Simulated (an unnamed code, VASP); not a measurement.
# TePb: VASP beside the unnamed code, part 2 of 2

Aim: how closely do two programs agree when they are given the same cell, functional and k mesh?  Valence electrons are named where the data sets of a main pair hold unlike numbers.

VASP 6.6.1 and the unnamed code.

So far: Set-up; the unnamed code: band structure, r2SCAN-EpsX with an exact-exchange share of 0.033; VASP: band structure, r2SCAN-EpsX with an exact-exchange share of 0.033.

## Step 3: VASP: band structure, r2SCAN-EpsX with an exact-exchange share of 0.033 (continued)

Level of this step: r2SCAN-EpsX, exact-exchange share 1/29.976; plane waves and PAW (Te, Pb_d) (VASP).

Numbers of over 12 decimals in the logs are rounded to 6 here.

From OUTCAR (step 3):

```text
ion  position               nearest neighbor table
   1  0.500  0.500  0.500-   2 3.23   2 3.23   2 3.23   2 3.23   2 3.23   2 3.23
   2  0.000  0.000  0.000-   1 3.23   1 3.23   1 3.23   1 3.23   1 3.23   1 3.23

  LATTYP: Found a face centered cubic cell.
 ALAT       =     6.4620000000

 Subroutine GETGRP returns: Found 48 space group operations
 (whereof 48 operations were pure point group operations)

The static configuration has the point symmetry O_h .

 Found      8 irreducible k-points:

   k-points           NKPTS =      8   k-points in BZ     NKDIM =     64   number of bands    NBANDS=     16

   dimension x,y,z NGX =    30 NGY =   30 NGZ =   30
   dimension x,y,z NGXF=    60 NGYF=   60 NGZF=   60

   ENCUT  =  407.0 eV  29.91 Ry    5.47 a.u.   7.52  7.52  7.52*2*pi/ulx,y,z

   NELECT =      20.0000    total number of electrons

 k-points in reciprocal lattice and weights: Automatic mesh
   0.00000000  0.00000000  0.00000000       0.016
   0.25000000  0.00000000  0.00000000       0.125
   0.50000000  0.00000000  0.00000000       0.062
   0.25000000  0.25000000  0.00000000       0.094
   0.50000000  0.25000000  0.00000000       0.375
  -0.25000000  0.25000000  0.00000000       0.188
   0.50000000  0.50000000  0.00000000       0.047
  -0.25000000  0.50000000  0.25000000       0.094

  exchange ACFDT corr.  =         0.00000000  see jH, gK, PRB 81, 115126

 average (electrostatic) potential at core
       1 -92.3806       2 -96.7908

 E-fermi :   5.5748

 k-point     1 :       0.0000    0.0000    0.0000
  band No.  band energies     occupation
    ...
      6      -7.2446      2.00000
      7      -0.2517      2.00000
      8       3.9121      2.00000
      9       3.9121      2.00000
     10       3.9121      2.00000
     11       9.9611      0.00000
     12       9.9611      0.00000
     13       9.9611      0.00000
     14      11.7690      0.00000
     15      11.7690      0.00000
    ...

 k-point     2 :       0.2500    0.0000    0.0000
  band No.  band energies     occupation
    ...
      6      -6.6814      2.00000
      7      -1.8484      2.00000
      8       4.0956      2.00000
      9       4.0956      2.00000
     10       4.7635      2.00000
     11       7.9596      0.00000
     12       8.2151      0.00000
     13       8.2151      0.00000
     14      11.9456      0.00000
     15      12.9086      0.00000
    ...

 k-point     3 :       0.5000    0.0000    0.0000
  band No.  band energies     occupation
    ...
      6      -5.7071      2.00000
      7      -3.5719      2.00000
      8       4.4014      2.00000
      9       4.4014      2.00000
     10       5.4492      2.00000
     11       6.5796      0.00000
     12       6.9759      0.00000
     13       6.9759      0.00000
     14      14.5575      0.00000
     15      15.3126      0.00000
    ...

  energy-cutoff  :      407.00
  volume of cell :       67.46
      direct lattice vectors                 reciprocal lattice vectors
     0.000000000  3.231000000  3.231000000    -0.154750851  0.154750851  0.154750851
     3.231000000  0.000000000  3.231000000     0.154750851 -0.154750851  0.154750851
     3.231000000  3.231000000  0.000000000     0.154750851  0.154750851 -0.154750851

 POSITION                                       TOTAL-FORCE (eV/Angst)
 -----------------------------------------------------------------------------------
      3.23100      3.23100      3.23100         0.000000     -0.000000     -0.000000
      0.00000      0.00000      0.00000         0.000000      0.000000      0.000000
 -----------------------------------------------------------------------------------
    total drift:                                0.000000      0.000000      0.000001

  FREE ENERGIE OF THE ION-ELECTRON SYSTEM (eV)
  ---------------------------------------------------
  free  energy   TOTEN  =       -80.5723519854 eV

  energy  without entropy=      -80.5723519854  energy(sigma->0) =      -80.57235199

 total charge
# of ion       s       p       d       tot
------------------------------------------
    1        1.371   2.071   0.018   3.459
    2        1.463   0.555   9.828  11.847
--------------------------------------------------
tot          2.834   2.626   9.846  15.306

[... 3 further parts left out ...]
```

The k-mesh is coarse for unscreened exact exchange, which converges slowly with it. Spin-orbit coupling is off here; with elements this heavy it splits and shifts levels by tenths of an eV or more. The PAW data sets were made with PBE, which is usual practice but a small mismatch for other functionals.

## Step 4: Differences

Known differences besides the potentials themselves: exact exchange at q = 0 is treated differently, which shows on coarse meshes; VASP keeps PBE cores, the unnamed code makes them for the functional; the data sets hold 30 valence electrons in the unnamed code (on its default PAW (the set named soft_2) files) and 20 in VASP; the cutoff is 500 eV in the unnamed code and 407 eV in VASP; VASP takes a coarser grid for exact exchange (PRECFOCK = Fast). Total energies have different zeros and are not compared.

Both answers:

| quantity | unnamed code | VASP | difference |
| --- | --- | --- | --- |
| gap over the path points (eV) | 1.132 | 1.131 | +0.002 |

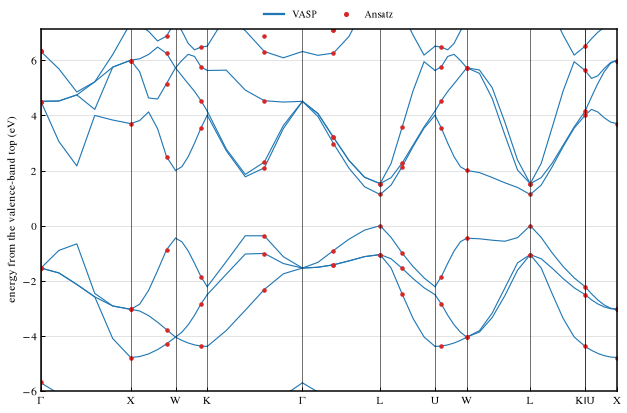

Bands from VASP (lines) and levels from the unnamed code (dots). Dots without a line are higher empty bands that the VASP plot leaves out.

Levels at points of the path, from each program's valence-band top (eV; 4 filled, then empty):

| k (reciprocal lattice) | unnamed code | VASP |
| --- | --- | --- |
| 0.000 0.000 0.000 | -5.69 -1.54 -1.54 -1.54 4.50 4.50 4.50 | -5.70 -1.54 -1.54 -1.54 4.51 4.51 4.51 |
| 0.500 0.000 0.500 | -7.58 -4.79 -3.04 -3.04 3.70 5.99 5.99 | -7.59 -4.78 -3.03 -3.03 3.70 6.00 6.00 |
| 0.500 0.200 0.700 | -8.28 -4.29 -3.78 -0.87 2.51 5.15 6.25 | -8.30 -4.29 -3.77 -0.87 2.50 5.15 6.26 |
| 0.400 0.350 0.750 | -8.33 -4.37 -2.85 -1.85 3.54 4.54 5.77 | -8.34 -4.37 -2.84 -1.84 3.54 4.54 5.77 |
| 0.150 0.150 0.300 | -7.13 -2.32 -1.01 -0.37 2.10 2.31 4.53 | -7.14 -2.31 -1.00 -0.37 2.10 2.31 4.53 |
| 0.200 0.200 0.200 | -6.82 -1.42 -1.42 -0.90 2.98 3.20 3.20 | -6.83 -1.42 -1.42 -0.90 2.98 3.20 3.20 |
| 0.500 0.500 0.500 | -9.01 -1.05 -1.05 0.00 1.13 1.52 1.52 | -9.02 -1.05 -1.05 0.00 1.13 1.53 1.53 |
| 0.550 0.400 0.550 | -8.86 -2.47 -1.55 -0.99 2.14 2.27 3.57 | -8.88 -2.47 -1.54 -0.99 2.14 2.27 3.57 |
| 0.600 0.250 0.650 | -8.33 -4.37 -2.85 -1.85 3.54 4.54 5.77 | -8.34 -4.37 -2.84 -1.84 3.54 4.54 5.77 |
| 0.500 0.250 0.750 | -8.35 -4.04 -4.04 -0.46 2.01 5.73 5.73 | -8.36 -4.04 -4.04 -0.45 2.00 5.73 5.73 |

Among the levels compared at these points, filled levels agree within 15 meV and empty ones within 11 meV.

## Step 5: Outcome

```
largest difference of a filled level at the path points (band structure, r2SCAN-EpsX with an exact-exchange share of 0.033) : 15 meV
```

**Reading.** The largest difference of a filled level at the path points is 15 meV (band structure, r2SCAN-EpsX with an exact-exchange share of 0.033), within the 80 meV picked in this series as the mark of a large difference. The data sets hold unlike numbers of valence electrons (30 in the unnamed code and 20 in VASP), so part of the differences comes from the potentials. Such differences can come from data sets, numerical settings and the points named under the comparisons, not from the functional's error against experiment.

Measured cost of the runs behind these results (SCF and bands, TePb, 2 atoms, k-mesh 4×4×4), on shared hosts:

| program | cutoff | hardware | wall time |
| --- | --- | --- | --- |
| VASP | 407 eV | 4 MPI ranks of Intel Xeon Platinum 8488C (Sapphire Rapids) | not given |
| unnamed code | 500 eV | 4 threads of Intel Xeon Platinum 8375C at 2.90GHz (Ice Lake) | 31 s |

[Lines on the potential files, build, host, timing and source positions are cut from VASP's logs without a mark.]

[Logs are printed without paths, hosts, clocks, repeated set-up lines and the standing remarks that a program may print on its own settings, such as how far it seeks lower states.]

[Hosts, paths, dates, database ids (printed as entryN), source tags and the programs' standing remarks are cut or masked in the printed files.]
